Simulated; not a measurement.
# AgCl: reflectivity and absorption

AgCl, cubic, space group Fm3̄m (No. 225), with a = 5.449 Å. The response was computed with PBEsol, from independent transitions between the bands, on a mesh of 10 × 10 × 10 k-points with the bands interpolated in between, with Gaussian lines of 0.17 eV full width. The curves follow from the dielectric function.

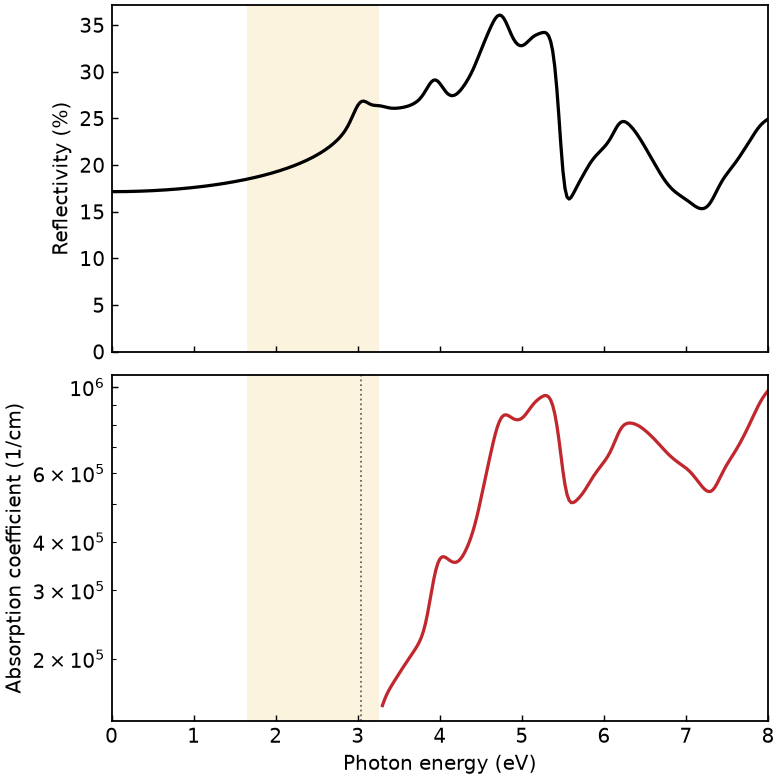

At normal incidence a surface in air reflects 19.3 % of light of 2.0 eV. The dotted line marks the smallest vertical gap, 3.03 eV. The absorption curve is drawn from 3.3 eV on, since nearer the gap the width of the lines shapes it. At 4.5 eV the coefficient is 520000 per cm, so the intensity falls to 1/e within 19.4 nm. Visible light is shaded.

The attraction between electron and hole is left out; it would move strength to lower energies. Local fields are left out too. The smallest gap of all, 0.72 eV, is indirect; the weak absorption that sets in there needs phonons and is missing here. PBEsol as a rule gives too small gaps, so direct absorption probably starts at a higher energy in the real crystal.

Measured cost: 12 s on 4 threads of Arm Neoverse N1, shared host (SCF, optical response and bands, PBEsol, AgCl, 2 atoms, k-mesh 7×7×7, cutoff 420 eV, dense mesh 10×10×10).
